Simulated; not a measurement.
# BiSe (Fm-3m): a soft mode frozen in

Which phase does BiSe (Fm-3m) fall into along its unstable mode, and how much energy does it gain?

Method: DFT PBEsol, scalar-relativistic, plane waves, PAW; PAW set soft_1.

## Step 1: Starting point

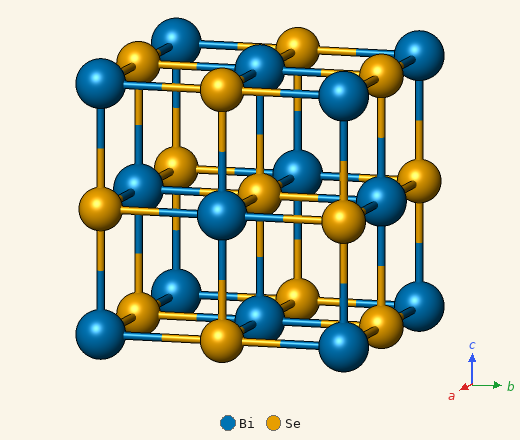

Start, viewed slightly off an axis; bismuth blue, selenium orange. This picture shows the conventional cell, with its axes. Some periodic images of atoms are drawn too.

As a file:

```cif
data_structure
_symmetry_space_group_name_H-M 'P 1'
_symmetry_Int_Tables_number 1
_cell_length_a 4.2855
_cell_length_b 4.2855
_cell_length_c 4.2855
_cell_angle_alpha 60.000
_cell_angle_beta 60.000
_cell_angle_gamma 60.000
_cell_volume 55.65
loop_
_atom_site_label
_atom_site_type_symbol
_atom_site_fract_x
_atom_site_fract_y
_atom_site_fract_z
_atom_site_occupancy
Bi1 Bi 0.00000 0.00000 0.00000 1
Se2 Se 0.50000 0.50000 0.50000 1
```

## Step 2: The dispersion

The cell comes from relaxations at this level that are not shown. Stability and thermal properties need the whole zone. Linear response on a 4×4×4 q mesh gives force constants as far as a supercell of that size would.

input.yaml

```yaml
crystal:
  lattice:
    - [0.0, 3.0302887857, 3.0302887857]
    - [3.0302887857, 0.0, 3.0302887857]
    - [3.0302887857, 3.0302887857, 0.0]
  atoms:
    - { symbol: Bi, position: [0.0, 0.0, 0.0] }
    - { symbol: Se, position: [0.5, 0.5, 0.5] }
kpoints:
  mp_grid: { grid: [12, 12, 12] }
hamiltonian:
  xc: pbesol
  pseudopotentials: { kind: paw, paw: { folder: soft_1 }, xc_functional: pbe }
scf:
  occupations: { method: methfessel_paxton, width: 0.2 }
output:
  eigenvalues: true
phonons:
  method: dfpt
  qmesh: [4, 4, 4]
  temperatures: { t_max: 1000, t_step: 50 }
  qpath:
    path:
      - [[0.0, 0.0, 0.0], [0.5, 0.0, 0.5], [0.625, 0.25, 0.625]]
      - [[0.375, 0.375, 0.75], [0.0, 0.0, 0.0], [0.5, 0.5, 0.5], [0.5, 0.25, 0.75], [0.5, 0.0, 0.5]]
    npoints: 10
```

Launch:

```bash
$ dft run input.yaml --threads 4 --pin off --max-ram 10240MiB --backend cpu --events-out ev --progress --plain --runs-dir out
```

Numbers of over 12 decimals in the logs are rounded to 6 here.

What it wrote:

```text
Engine: dft, aarch64-unknown-linux-gnu
Pseudopotentials: kind: paw
Pseudopotential: Bi, paw, valence charge 15, recommended cutoff 420 eV (normal), soft_1/Bi.paw
Pseudopotential: Se, paw, valence charge 16, recommended cutoff 420 eV (normal), soft_1/Se.paw
Functional definition: PBEsol
  exchange = pbesol_x
  correlation = pbesol_c
Crystal: 2 atoms, lattice volume = 55.652 Å³
Basis set: ecut = 420 eV, 1067 PW (Γ), exchange–correlation on 60×60×60 points (8 copies of the dense FFT grid, shifted against one another)
Bands: 20, of which v1, the nominal top of the filled ones, is band 16 counted from 1 (15 counted from 0)
Symmetry: 48 space group operations
k-points: 72 of 1728
Non-local potential: Bi, projectors of the file, l = 0: 2, l = 1: 2, l = 2: 2, l = 3: 1
Non-local potential: Se, projectors of the file, l = 0: 2, l = 1: 2, l = 2: 3, l = 3: 1
PAW form: soft (Blöchl's): semilocal exchange-correlation on the pseudo side does not see the compensation charge
PAW frozen core: Bi, regenerated for the run's functional, and the local potential with it (the file was generated under x = pbe(κ = 0.804, μ = 0.219515), c = pbe(β = 0.066725))
PAW frozen core: Se, regenerated for the run's functional, and the local potential with it (the file was generated under x = pbe(κ = 0.804, μ = 0.219515), c = pbe(β = 0.066725))
PAW one-centre angular grid: Bi, 590 points (default); XC on 64 Gauss nodes
PAW one-centre angular grid: Se, 590 points (default); XC on 64 Gauss nodes
Initial density: superposition of atomic densities (chi_scale 0.1, normalization cell, long waves kept (reshape's long-wave potential 0.00 eV rms))
Initial wavefunctions: pseudopotential atomic-orbital guess
Functional: x = pbesol(κ = 0.804, μ = 0.123457), c = pbesol(β = 0.046)
SCF iter   1: F=—  HF=-17669.204036 eV  |F-HF|=—  |Δ(HF+E_count)|=         —  Δρ=2.42e-2  dr2=4.57e-1  ethr=3.10e-3  ⟨swp⟩=5.7  Hψ=6682  notcnv=0
preconditioner: auto → Kerker (q_TF=auto, 2.475 Å⁻¹)  [metal: Δε(μ)=0.026 eV  Ē_g=10.418 eV  σ=0.200 eV  W_gap=0.11  n_scr=14 (ndim 8)  ℏωp=16.5 eV  f_vac=0.000  D(μ)=1.15/eV (n_scr^D=8)]
SCF iter   2: F=—  HF=-17669.082461 eV  |F-HF|=—  |Δ(HF+E_count)|=   1.22e-1  S|Δr|=    0.00e0  Δρ=1.28e-2  dr2=9.74e-2  ethr=1.48e-3  ⟨swp⟩=2.0  Hψ=2286  notcnv=0  defer=24
SCF iter   3: F=—  HF=-17669.048693 eV  |F-HF|=—  |Δ(HF+E_count)|=   3.38e-2  S|Δr|=    0.00e0  Δρ=3.55e-3  dr2=4.95e-3  ethr=3.14e-4  ⟨swp⟩=2.1  Hψ=2836  notcnv=0  defer=24
SCF iter   4: F=—  HF=-17669.047193 eV  |F-HF|=—  |Δ(HF+E_count)|=   1.50e-3  S|Δr|=    0.00e0  Δρ=1.22e-3  dr2=1.04e-3  ethr=1.60e-5  ⟨swp⟩=2.0  Hψ=2654  notcnv=0  defer=24
SCF iter   5: F=—  HF=-17669.047165 eV  |F-HF|=—  |Δ(HF+E_count)|=   2.80e-5  S|Δr|=    0.00e0  Δρ=3.60e-4  dr2=9.65e-5  ethr=3.34e-6  ⟨swp⟩=2.6  Hψ=2451  notcnv=0  defer=24
SCF iter   6: F=—  HF=-17669.047174 eV  |F-HF|=—  |Δ(HF+E_count)|=   8.45e-6  S|Δr|=    0.00e0  Δρ=1.19e-4  dr2=1.28e-5  ethr=3.11e-7  ⟨swp⟩=2.1  Hψ=2539  notcnv=0  defer=24
SCF iter   7: F=—  HF=-17669.047179 eV  |F-HF|=—  |Δ(HF+E_count)|=   5.33e-6  S|Δr|=    0.00e0  Δρ=3.04e-5  dr2=6.34e-7  ethr=4.13e-8  ⟨swp⟩=2.7  Hψ=2358  notcnv=0  defer=24
SCF iter   8: F=—  HF=-17669.047173 eV  |F-HF|=—  |Δ(HF+E_count)|=   5.90e-6  S|Δr|=    0.00e0  Δρ=3.95e-6  dr2=1.14e-8  ethr=2.04e-9  ⟨swp⟩=2.0  Hψ=1796  notcnv=0  defer=24
SCF iter   9: F=—  HF=-17669.047173 eV  |F-HF|=—  |Δ(HF+E_count)|=  1.13e-10  S|Δr|=    0.00e0  Δρ=5.88e-7  dr2=1.54e-10  ethr=3.68e-11  ⟨swp⟩=2.0  Hψ=2557  notcnv=0  defer=24
SCF iter  10: F=-17669.047173 eV  HF=-17669.047173 eV  |F-HF|=7.28e-12  |Δ(HF+E_count)|=  6.91e-11  S|Δr|=    0.00e0  Δρ=7.57e-8  dr2=2.36e-12  ethr=1.00e-12  ⟨swp⟩=5.9  Hψ=7590  notcnv=0
SCF 1 converged in 10 iterations: F = -17669.047173 eV  dr2 = 2.36e-12
  greatest PAW one-centre occupation: 1.000 electrons in one spin orbital (limit 2), on the Se atom at site 1 (counted from 0), in its partial waves of l = 2
phonons: the bands overlap, so this run is a metal and interpolates without the dipole-dipole term. If the crystal is really an insulator or semiconductor, its LO-TO splitting is missing
NSCF: frozen V_eff on 72 k-points
WARN: eigensolver did not converge in 11 slots of this pass, the one above among them; of largest residual over every band (k=40): 1 band(s) unlocked (lowest unlocked band 19, counted from 0; max residual 2.79e-3 eV among the unlocked bands, 2.79e-3 eV over every band); of lowest unlocked band (k=27): band 19
NSCF: frozen V_eff on 163 k-points
DFPT response loops at q = (0, 0, 0) (fractional): preconditioner auto → Kerker (q_TF=auto, 2.475 Å⁻¹) (partly filled bands, converged f_vac=0.003); β = 1.00, the filter's whole step (`scf.mixing.beta` (0.50) is not read by the response loops under this deck's `scf.mixing.preconditioner`; to damp them name `kerker` or `kerker_dos`, under which they read `scf.mixing.beta`, and type it under 1.00, their step now; both keys bind the ground state too); Broyden in place of MSR1
NSCF: frozen V_eff on 1872 k-points
DFPT response loops at q = (0, 0, 0.25) (fractional): mixed as the last ones told, above
NSCF: frozen V_eff on 952 k-points
DFPT response loops at q = (0, 0, -0.5) (fractional): mixed as the last ones told, above
NSCF: frozen V_eff on 1020 k-points
DFPT response loops at q = (0, 0.25, 0.25) (fractional): mixed as the last ones told, above
NSCF: frozen V_eff on 3456 k-points
DFPT response loops at q = (0, 0.25, -0.5) (fractional): mixed as the last ones told, above
NSCF: frozen V_eff on 1872 k-points
DFPT response loops at q = (0, 0.25, -0.25) (fractional): mixed as the last ones told, above
NSCF: frozen V_eff on 560 k-points
DFPT response loops at q = (0, -0.5, -0.5) (fractional): mixed as the last ones told, above
NSCF: frozen V_eff on 1020 k-points
DFPT response loops at q = (0.25, -0.5, -0.25) (fractional): mixed as the last ones told, above
SCF converged after 10 iterations
Stability not checked: this state was not tested for a lower state beside it, because cold or Methfessel-Paxton smearing, or corrected tetrahedra, fill the levels in a way that the test cannot read (fill_not_monotonic; see scf.lower_state_search)
Free energy (F): -17669.047173 eV
Harris-Foulkes:  -17669.047173 eV  (|F-HF|=7.28e-12)
Internal energy: -17669.048600 eV  (E = F + TS)
E sigma→0 (E₀):  -17669.047530 eV
Entropy (-TS):   0.001427 eV (0.713 meV/atom)
Fermi energy:    10.389057 eV
--- Per-component energies (eV) ---
  E_band       = -467.083131
  E_kinetic    = 362.934736
  E_local      = -3857.159228  (includes V_loc(G=0)·N_el)
  E_nonlocal   = 58.510143
  E_hartree    = 1836.834920
  E_xc         = -235.385093
  E_vxc        = -221.640835  (∫ρ·V_xc dr)
  E_paw        = -12594.618942  (= ΣΔE_a)
  E_vpaw       = -483.397628  (= ΣTr[D̂ρ^β])
  E_aug_tail   = -0.000101  (compensation charges beyond the density's cutoff)
  E_ewald      = -3241.263282
  E_core_change = 1.098246  (= ΣΔE_core)
  E_smearing   = 0.001427  (= −TS)
  E_closure    = -0.000000  (closes the sum)
  Σ components = -17669.047173   (vs F -17669.047173, Δ=0.00e0)
--- Band table (eV; the first three rows and the last of 72) ---
  k-point 0: bands = [... 12 lower, 7.3056, 7.3056, 7.3056, 13.0267, 13.0267, 13.0267, 15.6152, 15.6152]
  k-point 1: bands = [... 12 lower, 7.3251, 7.3251, 7.3886, 12.5721, 12.7300, 12.7300, 15.4751, 15.7667]
  k-point 2: bands = [... 12 lower, 7.3853, 7.3853, 7.5980, 11.6770, 12.0656, 12.0656, 15.3828, 16.1858]
  k-point 71: bands = [... 12 lower, 4.7424, 4.7424, 8.3262, 10.2556, 14.0367, 14.0367, 16.4399, 16.4399]
--- Phonons (Γ-DFPT): 2 representative perturbations + reference (Σ response iterations 6) ---
  ASR residual: 4.951e-5 → 0.000e0 eV/Å²; symmetrization residual: 1.410e-5 eV/Å²
  ASR residual per site (eV/Å²): 3.60e-5 4.95e-5
  Γ frequencies (cm⁻¹): 0.00 0.00 0.00 107.48 107.48 107.48
--- Phonons (arbitrary-q DFPT): 8 irreducible q on the 4×4×4 mesh ---
  q = [0.0000, 0.0000, 0.0000] (star 1, of the zone-centre solve; hermiticity 1.16e-5, symmetrization 6.93e-12): -0.00 -0.00 0.00 107.48 107.48 107.48
  q = [0.0000, 0.0000, 0.2500] (star 8, 2 solved perturbations on 936 of 1728 k-point pairs; hermiticity 1.78e-5, symmetrization 1.40e-11): 44.27 44.27 58.27 84.93 84.93 106.30
  q = [0.0000, 0.0000, -0.5000] (star 4, 2 solved perturbations on 476 of 1728 k-point pairs; hermiticity 3.33e-13, symmetrization 4.32e-12): 64.28 64.28 93.03 116.37 116.37 133.69
  q = [0.0000, 0.2500, 0.2500] (star 6, 4 solved perturbations in 1608 linear systems a pass and spin channel, the states on 510 of 1728 k-point pairs; hermiticity 1.10e-5, symmetrization 6.81e-13): -15.99 -15.99 77.44 86.27 86.27 123.97
  q = [0.0000, 0.2500, -0.5000] (star 24, 4 solved perturbations in 5328 linear systems a pass and spin channel, the states on 1728 of 1728 k-point pairs; hermiticity 2.05e-5, symmetrization 4.08e-12): 51.20 55.57 67.72 89.98 93.15 103.01
  q = [0.0000, 0.2500, -0.2500] (star 12, 4 solved perturbations in 2892 linear systems a pass and spin channel, the states on 936 of 1728 k-point pairs; hermiticity 9.24e-6, symmetrization 3.76e-13): -35.16 65.06 68.72 86.25 115.21 127.92
  q = [0.0000, -0.5000, -0.5000] (star 3, 4 solved perturbations in 886 linear systems a pass and spin channel, the states on 280 of 1728 k-point pairs; hermiticity 1.42e-5, symmetrization 2.39e-12): -43.63 -43.63 28.39 65.41 65.41 74.06
  q = [0.2500, -0.5000, -0.2500] (star 6, 4 solved perturbations in 1544 linear systems a pass and spin channel, the states on 510 of 1728 k-point pairs; hermiticity 4.53e-6, symmetrization 2.92e-12): -14.95 -14.95 70.04 70.04 77.29 118.76
  sum rule: each row above includes the acoustic sum rule's correction from the zone centre's row sums; it moved no ω² by more than (0.41 cm⁻¹)²
  mesh force constants: q→R imaginary residual 2.26e-18; ASR residual 4.951e-5 → 0.000e0 eV/Å²; symmetrization residual 4.441e-15 eV/Å²
  interpolated dispersion: 62 rows × 6 modes
  density of states and harmonic sums: on the 20×20×20 q-mesh, interpolated from the force constants of a 4×4×4 supercell (no non-analytic term)
  largest difference from the sums on the solved wave vectors: F 9.34e-2 eV, S 1.16e-4 and C_V 2.42e-5 eV/K
  zero-point energy: 0.026807 eV/cell   skipped modes (ω ≤ 0): 139, of them read as no rigid motion or as one in doubt: 136 (4.373e-1 modes/cell left out, lowest -43.63 cm⁻¹)   left out of the sums: 7.29e-2 of the cell's modes: C_V's classical limit lies that fraction below 3 k_B per atom; for a crystal, a wire or a layer, F and S can be off by more, and a phonons.interpolated_qmesh denser along its periods is the remedy for the sampling
```

The job ended after 5.8 min (4 threads of Arm Neoverse V2, shared host; peak memory 4.2 GiB).

Reading the cycles: dr2 is the Hartree energy of the density residual (eV), the measure of convergence; HF is the Harris–Foulkes estimate of the energy, which meets the free energy F at convergence.

Numbers from this step:

| Quantity | Value |
| --- | --- |
| volume per atom | 27.83 Å³ |
| gap on the k-mesh | 0 eV |
| sum-rule residual before enforcement | 4.95e-5 eV/Å² |
| lowest frequency on the path | -43.63 cm⁻¹ |
| point group | m-3m |
| highest frequency on the path or at a solved wavevector | 133.7 cm⁻¹ |
| highest optical mode at the zone centre (no LO-TO term) | 107.5 cm⁻¹ |
| lowest optical zone-centre mode | 107.5 cm⁻¹ |
| lowest mode on the q mesh (acoustic modes at Γ apart) | -43.63 cm⁻¹ |

Frequencies (cm⁻¹) solved at each irreducible wavevector; negative means imaginary. Frequencies by wavevector, by row:

```
q in reciprocal lattice units  star  mode 1  mode 2  mode 3  mode 4  mode 5  mode 6
                        0 0 0     1       0       0       0   107.5   107.5   107.5
                     0 0 0.25     8    44.3    44.3    58.3    84.9    84.9   106.3
                     0 0 -0.5     4    64.3    64.3      93   116.4   116.4   133.7
                  0 0.25 0.25     6     -16     -16    77.4    86.3    86.3     124
                  0 0.25 -0.5    24    51.2    55.6    67.7      90    93.2     103
                 0 0.25 -0.25    12   -35.2    65.1    68.7    86.2   115.2   127.9
                  0 -0.5 -0.5     3   -43.6   -43.6    28.4    65.4    65.4    74.1
              0.25 -0.5 -0.25     6   -14.9   -14.9      70      70    77.3   118.8
```

Interpolated from a 4×4×4 q mesh. Phonon branches along the path, in cm⁻¹:

```
    point  branch 1  branch 2  branch 3  branch 4  branch 5  branch 6
        Γ         0         0         0       108       108       108
        X       -44       -44        28        65        65        74
        U       -13        56        66        72        82        94
jump to K       -13        56        66        72        82        94
        Γ         0         0         0       108       108       108
        L        64        64        93       116       116       134
        W       -15       -15        70        70        77       119
        X       -44       -44        28        65        65        74
```

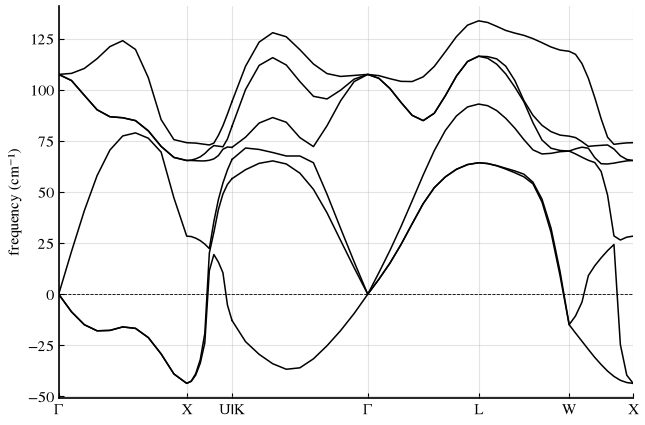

Phonon branches along the path.

Symmetry leaves 8 wavevectors to solve. The lowest mode among them, the acoustic zeros apart, lies at q = (0, -0.5, -0.5) and is imaginary, 43.6i cm⁻¹, so the energy falls along it.

## Step 3: The mode frozen in, largest atomic shift 0 Å

The mode followed lies at q = (0, -0.5, -0.5) with frequency 43.6i cm⁻¹ and is 2-fold degenerate, the softest among the wavevectors solved. At small amplitude the distorted cell has space group no. 59 by a symmetry search on the positions. The undistorted cell that holds it gives the zero of energy on the same k mesh.

System of this step: BiSe. Symmetry: Fm-3m, No. 225, cubic system. Conventional cell: a = 6.061 Å, b = 6.061 Å, c = 6.061 Å, α = 90.00°, β = 90.00°, γ = 90.00°. Nearest to Bi lie 6 Se at 3.03 Å. Nearest to Se lie 6 Bi at 3.03 Å. Farther neighbours and most contacts between anions are not listed.

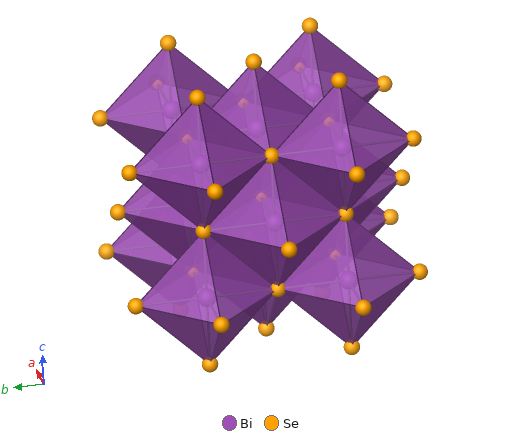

The cell of this step (bismuth purple, selenium orange). Some periodic images of atoms are drawn too.

input.yaml, the sections that differ from step 2:

```yaml
crystal:
  lattice:
    - [0.0, -3.0302887857, -3.0302887857]
    - [0.0, 3.0302887857, -3.0302887857]
    - [6.0605775713, 0.0, 0.0]
  atoms:
    - { symbol: Bi, position: [0.5, 0.5, 0.5] }
    - { symbol: Bi, position: [0.0, 0.0, 0.0] }
    - { symbol: Se, position: [0.5, 0.5, 0.0] }
    - { symbol: Se, position: [0.0, 0.0, 0.5] }
kpoints:
  mp_grid: { grid: [10, 10, 8] }
output:
  forces: true
  stress: true
  eigenvalues: true
# hamiltonian, scf: as in step 2
# phonons: removed
```

What it wrote:

```text
[...]
Crystal: 4 atoms, lattice volume = 111.304 Å³
Basis set: ecut = 420 eV, 2173 PW (Γ), exchange–correlation on 60×60×90 points (8 copies of the dense FFT grid, shifted against one another)
Bands: 38, of which v1, the nominal top of the filled ones, is band 31 counted from 1 (30 counted from 0)
Symmetry: 32 space group operations
[...]
k-points: 105 of 800
[...]
k-point 0: bands = [... 27 lower, 7.3042, 7.3071, 7.3071, 12.7497, 13.0269, 13.0279, 13.0279, 14.1932, ... 3 higher]
  k-point 1: bands = [... 27 lower, 7.2367, 7.2367, 7.5321, 12.3150, 12.8053, 13.0176, 13.0176, 14.1121, ... 3 higher]
  k-point 2: bands = [... 27 lower, 7.0437, 7.0437, 8.0811, 11.0083, 12.9719, 13.0353, 13.0353, 13.5814, ... 3 higher]
  k-point 104: bands = [... 27 lower, 4.7437, 8.3252, 8.3252, 10.2556, 10.2556, 14.0376, 14.0376, 14.0376, ... 3 higher]
[key lines of the parts left out:]
SCF converged after 8 iterations
Free energy (F): -35338.083261 eV
Fermi energy:    10.427312 eV
P = ⅓ Tr σ = 0.0036 GPa (0.036 kbar)
```

Wall time 5.4 s (4 threads); peak memory 0.62 GiB; 21 s of CPU time.

This step gave:

| Quantity | Value |
| --- | --- |
| pressure | 0.003593 GPa |
| energy from the undistorted cell | 0 meV/atom |

The run ends at a pressure of 0.00 GPa.

## Step 4: The mode frozen in, largest atomic shift 0.14 Å

The atoms are moved along the unstable eigenvector, the largest shift by 0.14 Å, with the cell fixed.

input.yaml, the sections that differ from step 3:

```yaml
crystal:
  lattice:
    - [0.0, -3.0302887857, -3.0302887857]
    - [0.0, 3.0302887857, -3.0302887857]
    - [6.0605775713, 0.0, 0.0]
  atoms:
    - { symbol: Bi, position: [0.5078457617, 0.5, 0.5] }
    - { symbol: Bi, position: [-0.0078457617, 0.0, 0.0] }
    - { symbol: Se, position: [0.4673315131, 0.5, 0.0] }
    - { symbol: Se, position: [0.0326684869, 0.0, 0.5] }
# kpoints, hamiltonian, scf, output: as in step 3
```

What it wrote:

```text
[...]
Crystal: 4 atoms, lattice volume = 111.304 Å³
Basis set: ecut = 420 eV, 2173 PW (Γ), exchange–correlation on 60×60×90 points (8 copies of the dense FFT grid, shifted against one another)
Bands: 38, of which v1, the nominal top of the filled ones, is band 31 counted from 1 (30 counted from 0)
Symmetry: 8 space group operations
[...]
k-points: 180 of 800
[...]
k-point 0: bands = [... 27 lower, 7.2866, 7.3001, 7.3556, 12.5635, 12.9814, 13.0500, 13.2566, 13.9494, ... 3 higher]
  k-point 1: bands = [... 27 lower, 7.2158, 7.2313, 7.5834, 12.2775, 12.5750, 13.0412, 13.2749, 13.8662, ... 3 higher]
  k-point 2: bands = [... 27 lower, 7.0218, 7.0424, 8.1211, 10.9935, 12.6154, 13.0613, 13.3264, 13.6337, ... 3 higher]
  k-point 179: bands = [... 27 lower, 4.7512, 8.3161, 8.3161, 10.2701, 10.2701, 14.0594, 14.0594, 14.0779, ... 3 higher]
[key lines of the parts left out:]
SCF converged after 8 iterations
Free energy (F): -35338.091579 eV
Fermi energy:    10.449288 eV
P = ⅓ Tr σ = 0.1253 GPa (1.253 kbar)
```

It took 9.2 s on 4 threads; peak memory 0.78 GiB; 36 s of CPU time.

Numbers from this step:

```
pressure                         : 0.1253 GPa
energy from the undistorted cell : -2.033 meV/atom
```

The energy, extrapolated to zero smearing, is -2.03 meV/atom against the undistorted cell.

The run ends at a pressure of 0.13 GPa, with forces up to 0.086 eV/Å.

## Step 5: Energy along the mode, all amplitudes (two of the runs are shown above)

An imaginary frequency means negative curvature, so the energy should fall and then rise again as anharmonic terms take over.

Numbers from this step:

```yaml
depth_at_the_lowest_point_sampled: 2.033 meV/atom
largest_atomic_shift_at_that_point: 0.14 Å
```

Energy from the parent against largest atomic shift:

```
largest atomic shift (Å)  energy from the parent (meV/atom)
                   0.000                                  0
                   0.040                             -0.309
                   0.080                              -1.08
                   0.140                              -2.03
                   0.220                             -0.422
                   0.320                               9.45
```

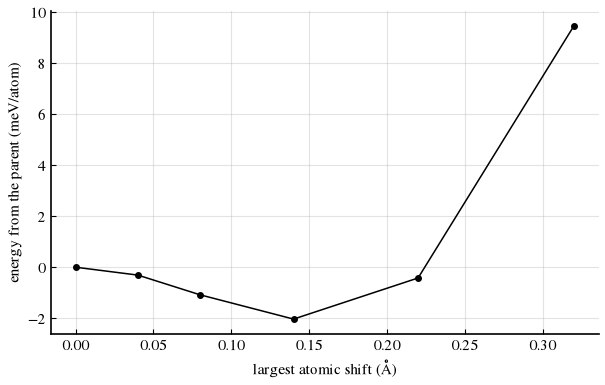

Energy from the parent against largest atomic shift.

Displacement at unit largest shift by atom:

```
atom  x (Å)   y (Å)   z (Å)   size
 Bi1  0.000  -0.170  -0.170  0.240
 Bi2  0.000   0.170   0.170  0.240
 Se3  0.000   0.707   0.707  1.000
 Se4  0.000  -0.707  -0.707  1.000
```

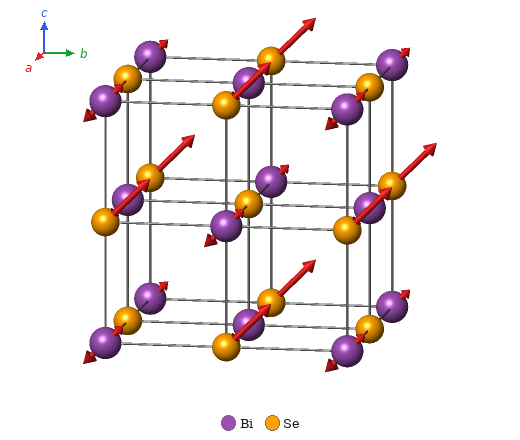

Displacement at unit largest shift as arrows, the longest 1.000 Å. Some periodic images of atoms are drawn too.

The lowest of the steps tried is at 0.14 Å, 2.03 meV/atom below the parent; the bottom of the well need not coincide with a step.

[end of part 1 of 3]

[Logs are printed without paths, hosts, clocks, repeated set-up lines and the standing remarks that a program may print on its own settings, such as how far it seeks lower states.]

[Hosts, paths, dates, database ids (printed as entryN), source tags and the programs' standing remarks are cut or masked in the printed files.]
